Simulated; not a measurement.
# AlGeH2+ (quintet): one geometry, many settings

Aim: run AlGeH2+ (quintet) at one geometry under a spread of methods and options, and see what each costs and gives.

Program: an electronic-structure code, Gaussian basis. Level of theory: the settings change from run to run. These are calculated values, not measurements.

23 further runs of the same task are left out: 2 for a known fault of the program, 9 that didn't finish, 12 set aside as unsound or not needed.

### 1 The system

The geometry is a PBE0/def2-TZVP stationary point (not a proven minimum) of the parent state, kept for this charge and spin. No spin-orbit coupling is included. The filled d shell of Ge may be among the frozen orbitals whatever the setting's name suggests; the logs give the count.

4 atoms, charge 1, spin multiplicity 5.

Atoms are counted from 1 here; the program's logs count them from 0.

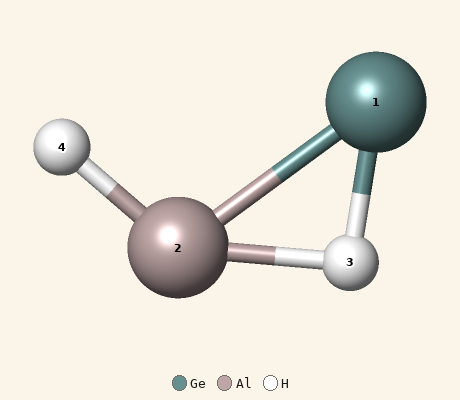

The geometry (germanium teal, aluminium light grey, hydrogen white); atoms are numbered from 1 in the order of the file.

### 2 MP2 on ROHF/cc-pVDZ

File in.yaml:

```yaml
crystal:
  periodic: [false, false, false]
  atoms:
    - {symbol: Ge, position_ang: [0.000000, -0.029427, 0.728639]}
    - {symbol: Al, position_ang: [0.000000, 0.088406, -1.859750]}
    - {symbol: H, position_ang: [0.000000, 1.225864, -0.440379]}
    - {symbol: H, position_ang: [0.000000, -1.471647, -2.287408]}
basis:
  gaussian: {orbitals: cc-pVDZ}
total_charge: 1
magnetization: {spin_polarized: false, initial_magnetization: 4}
correlation: {method: mp2, electrons: outside_noble_gas}
scf: {lower_state_search: light}
```

Command:

```
$ dft run in.yaml --threads 1 --pin off --events-out ev --progress --plain --max-ram 2393MiB
```

The program printed:

```text
Functional definition: HF
  name "HF"
  cite "Fock, Z. Phys. 61, 126 (1930) doi:10.1007/BF01340294"
  parent pbe
  exchange = exact_x
  correlation = 0
596 factors; integrals over basis functions are off by at most 1.1e-3 eV
mean field evaluation 1: about -63074.2704 eV, gradient 7.0e0 eV
mean field evaluation 2: about -63074.2770 eV, gradient 7.0e0 eV
mean field evaluation 4: about -63075.4098 eV, gradient 2.2e0 eV
mean field evaluation 8: about -63075.6228 eV, gradient 2.9e-1 eV
mean field evaluation 16: about -63073.7694 eV, gradient 4.1e0 eV
mean field -63075.62707223 eV, -2317.9865407089 hartree, gradient 2.8e-6 eV, S^2 6.000000; 2 other end points of the search recorded, 0 dependent functions left out
mean field evaluation 32: about -63075.7058 eV, gradient 5.9e-1 eV
19 core orbitals not correlated: weight in the atoms' cores, before any rotation towards them, 1.000 or more for the frozen orbitals, at most 0.000 for the correlated occupied ones
reference -63075.62707223 eV, -2317.9865407089 hartree; 6, 2 occupied and 30, 34 virtual orbitals, 596 factors
second order -2.37827326 eV of doubles, -0.03864095 eV of singles
Total energy: -63078.04398644 eV, -2318.0753606679 hartree
```

It took 1.7 s on 1 thread of Arm Neoverse V1, shared host.

### 3 NEVPT2(8,6)/STO-3G

in.yaml, as its differences from that of step 2:

```diff
@@ -8,6 +8,6 @@
 basis:
-  gaussian: {orbitals: cc-pVDZ}
+  gaussian: {orbitals: STO-3G}
 total_charge: 1
 magnetization: {spin_polarized: false, initial_magnetization: 4}
-correlation: {method: mp2, electrons: outside_noble_gas}
-scf: {lower_state_search: light}
+correlation: {method: sc_nevpt2, electrons: valence, active_space: {window: {electrons: 8, orbitals: 6}}}
+output: {forces: true}
```

Launched as before.

The program printed:

```text
Functional definition: HF
  name "HF"
  cite "Fock, Z. Phys. 61, 126 (1930) doi:10.1007/BF01340294"
  parent pbe
  exchange = exact_x
  correlation = 0
291 factors; integrals over basis functions are off by at most 6.4e-5 eV
mean field evaluation 1: about -62354.5206 eV, gradient 8.3e0 eV
mean field evaluation 2: about -62354.5328 eV, gradient 8.3e0 eV
mean field evaluation 4: about -62356.0260 eV, gradient 2.3e0 eV
mean field evaluation 8: about -62356.2391 eV, gradient 6.5e-4 eV
mean field evaluation 16: about -62356.2206 eV, gradient 8.9e-1 eV
mean field -62356.23790943 eV, -2291.5494765956 hartree, gradient 2.2e-6 eV, S^2 6.000000; 1 other end points of the search recorded, 0 dependent functions left out
reference -62356.23790943 eV, -2291.5494765956 hartree; 25, 21 occupied and 4, 8 virtual orbitals, 291 factors
state -62356.23946223 eV, -2291.5495336598 hartree
state -62356.23946223 eV, -2291.5495336598 hartree; corrected -62357.09093174 eV, -2291.5808245871 hartree
the calculation of the forces begins
Total energy: -62357.09093174 eV, -2291.5808245871 hartree
Atom 0 at     0.000000    -0.029427     0.728639 Å, force     0.000000     2.045340    -1.571488 eV/Å
Atom 1 at     0.000000     0.088406    -1.859750 Å, force     0.000000    -2.209712    -2.364269 eV/Å
Atom 2 at     0.000000     1.225864    -0.440379 Å, force    -0.000000    -1.649481     3.014638 eV/Å
Atom 3 at     0.000000    -1.471647    -2.287408 Å, force    -0.000000     1.813853     0.921118 eV/Å
Dipole moment:    -0.000000     0.175918    -0.638458 e Å
```

Wall time 0.6 s (1 thread of Arm Neoverse V1, shared host).

From the report: 10 determinants; active occupations 2.00, 2.00, 1.00, 1.00, 1.00, 1.00.

### 4 CASSCF(4,8)/cc-pVDZ

in.yaml, as its differences from that of step 3:

```diff
@@ -8,6 +8,5 @@
 basis:
-  gaussian: {orbitals: STO-3G}
+  gaussian: {orbitals: cc-pVDZ}
 total_charge: 1
 magnetization: {spin_polarized: false, initial_magnetization: 4}
-correlation: {method: sc_nevpt2, electrons: valence, active_space: {window: {electrons: 8, orbitals: 6}}}
-output: {forces: true}
+correlation: {active_space: {window: {electrons: 4, orbitals: 8}}}
```

The command is unchanged.

The program printed:

```text
Functional definition: HF
  name "HF"
  cite "Fock, Z. Phys. 61, 126 (1930) doi:10.1007/BF01340294"
  parent pbe
  exchange = exact_x
  correlation = 0
596 factors; integrals over basis functions are off by at most 1.1e-3 eV
mean field evaluation 1: about -63074.2704 eV, gradient 7.0e0 eV
mean field evaluation 2: about -63074.2770 eV, gradient 7.0e0 eV
mean field evaluation 4: about -63075.4098 eV, gradient 2.2e0 eV
mean field evaluation 8: about -63075.6228 eV, gradient 2.9e-1 eV
mean field evaluation 16: about -63073.7694 eV, gradient 4.1e0 eV
mean field -63075.62707223 eV, -2317.9865407089 hartree, gradient 2.8e-6 eV, S^2 6.000000; 2 other end points of the search recorded, 0 dependent functions left out
reference -63075.62707223 eV, -2317.9865407089 hartree; 25, 21 occupied and 30, 34 virtual orbitals, 596 factors
state -63075.86978920 eV, -2317.9954603929 hartree
Total energy: -63075.86978920 eV, -2317.9954603929 hartree
```

Run time: 7 s. Hardware: 1 thread of Arm Neoverse V1, shared host.

From the report: 70 determinants; active occupations 1.00, 0.99, 0.99, 0.99, 0.01, 0.01, 0.01, 0.00.

### 5 CCSD(T) on UHF/STO-3G

in.yaml, as its differences from that of step 4:

```diff
@@ -8,5 +8,6 @@
 basis:
-  gaussian: {orbitals: cc-pVDZ}
+  gaussian: {orbitals: STO-3G}
 total_charge: 1
-magnetization: {spin_polarized: false, initial_magnetization: 4}
-correlation: {active_space: {window: {electrons: 4, orbitals: 8}}}
+magnetization: {spin_polarized: true, initial_magnetization: 4}
+correlation: {method: ccsd_t, electrons: outside_noble_gas}
+output: {forces: true}
```

Same command.

The program printed:

```text
Functional definition: HF
  name "HF"
  cite "Fock, Z. Phys. 61, 126 (1930) doi:10.1007/BF01340294"
  parent pbe
  exchange = exact_x
  correlation = 0
291 factors; integrals over basis functions are off by at most 6.4e-5 eV
mean field evaluation 1: about -62354.3661 eV, gradient 8.9e0 eV
mean field evaluation 2: about -62354.3803 eV, gradient 8.9e0 eV
mean field evaluation 4: about -62356.0800 eV, gradient 2.2e0 eV
mean field evaluation 8: about -62356.3526 eV, gradient 4.5e-3 eV
mean field evaluation 16: about -62356.0707 eV, gradient 2.2e0 eV
mean field -62356.35114033 eV, -2291.5536377543 hartree, gradient 2.3e-6 eV, S^2 6.025533; 1 other end points of the search recorded, 0 dependent functions left out
19 core orbitals not correlated, not the lowest: weight in the atoms' cores, before any rotation towards them, 0.931 or more for the frozen orbitals, at most 0.087 for the correlated occupied ones
reference -62356.35114033 eV, -2291.5536377543 hartree; 6, 2 occupied and 4, 8 virtual orbitals, 291 factors
second order -0.90038085 eV of doubles, -0.00000000 eV of singles
cycle   1  -1.22821160 eV  change   -3.3e-1 eV  update   6.1e-2
cycle   2  -1.47369706 eV  change   -2.5e-1 eV  update   3.1e-2
cycle   3  -1.48749852 eV  change   -1.4e-2 eV  update   9.5e-3
cycle   4  -1.49449586 eV  change   -7.0e-3 eV  update   3.6e-3
cycle   5  -1.49409846 eV  change    4.0e-4 eV  update   1.6e-3
cycle   6  -1.49398345 eV  change    1.2e-4 eV  update   7.0e-4
cycle   7  -1.49457099 eV  change   -5.9e-4 eV  update   3.0e-4
cycle   8  -1.49433099 eV  change    2.4e-4 eV  update   1.1e-4
cycle   9  -1.49431505 eV  change    1.6e-5 eV  update   3.9e-5
cycle  10  -1.49434351 eV  change   -2.8e-5 eV  update   1.7e-5
cycle  11  -1.49435037 eV  change   -6.9e-6 eV  update   7.2e-6
cycle  12  -1.49434394 eV  change    6.4e-6 eV  update   2.9e-6
cycle  13  -1.49434338 eV  change    5.6e-7 eV  update   9.2e-7
perturbative correction -0.01819463 eV, -0.0006686405 hartree
the calculation of the forces begins
Total energy: -62357.86367834 eV, -2291.6092225010 hartree
Atom 0 at     0.000000    -0.029427     0.728639 Å, force    -0.000000     1.699148    -1.213160 eV/Å
Atom 1 at     0.000000     0.088406    -1.859750 Å, force     0.000000    -1.565005    -2.206858 eV/Å
Atom 2 at     0.000000     1.225864    -0.440379 Å, force    -0.000000    -1.191532     2.760727 eV/Å
Atom 3 at     0.000000    -1.471647    -2.287408 Å, force     0.000000     1.057389     0.659291 eV/Å
Dipole moment:    -0.000000     0.145800    -0.679920 e Å
```

It took 0.6 s on 1 thread of Arm Neoverse V1, shared host.

From the report: ⟨S²⟩ of the determinant 6.026 (pure quintet: 6.00); correlation -1.5125 eV; T1 0.018; largest double amplitude 0.06.

### 6 CASSCF(8,7)/cc-pVDZ

in.yaml, as its differences from that of step 5:

```diff
@@ -8,6 +8,7 @@
 basis:
-  gaussian: {orbitals: STO-3G}
+  gaussian: {orbitals: cc-pVDZ}
 total_charge: 1
-magnetization: {spin_polarized: true, initial_magnetization: 4}
-correlation: {method: ccsd_t, electrons: outside_noble_gas}
+magnetization: {spin_polarized: false, initial_magnetization: 4}
+correlation: {active_space: {window: {electrons: 8, orbitals: 7}}}
+accuracy: high
 output: {forces: true}
```

The command is unchanged.

The program printed:

```text
Functional definition: HF
  name "HF"
  cite "Fock, Z. Phys. 61, 126 (1930) doi:10.1007/BF01340294"
  parent pbe
  exchange = exact_x
  correlation = 0
1161 factors; integrals over basis functions are off by at most 4.4e-9 eV
mean field evaluation 1: about -63074.2667 eV, gradient 7.0e0 eV
mean field evaluation 2: about -63074.2768 eV, gradient 7.0e0 eV
mean field evaluation 4: about -63075.4104 eV, gradient 2.2e0 eV
mean field evaluation 8: about -63075.6228 eV, gradient 3.0e-1 eV
mean field evaluation 16: about -63075.6271 eV, gradient 3.0e-8 eV
mean field -63075.62714481 eV, -2317.9865433760 hartree, gradient 3.0e-8 eV, S^2 6.000000; 2 other end points of the search recorded, 0 dependent functions left out
reference -63075.62714481 eV, -2317.9865433760 hartree; 25, 21 occupied and 30, 34 virtual orbitals, 1161 factors
state -63076.17424688 eV, -2318.0066490065 hartree
the calculation of the forces begins
Total energy: -63076.17424688 eV, -2318.0066490065 hartree
Atom 0 at     0.000000    -0.029427     0.728639 Å, force    -0.000000     0.995246    -0.039056 eV/Å
Atom 1 at     0.000000     0.088406    -1.859750 Å, force     0.000000    -1.297692    -2.418437 eV/Å
Atom 2 at     0.000000     1.225864    -0.440379 Å, force     0.000000    -0.240717     2.161751 eV/Å
Atom 3 at     0.000000    -1.471647    -2.287408 Å, force     0.000000     0.543163     0.295742 eV/Å
Dipole moment:     0.000000     0.158882    -0.384115 e Å
```

It took 16 s on 1 thread of Arm Neoverse V1, shared host.

From the report: 147 determinants; active occupations 2.00, 1.97, 1.01, 1.00, 1.00, 0.99, 0.03.

[end of part 1 of 2]
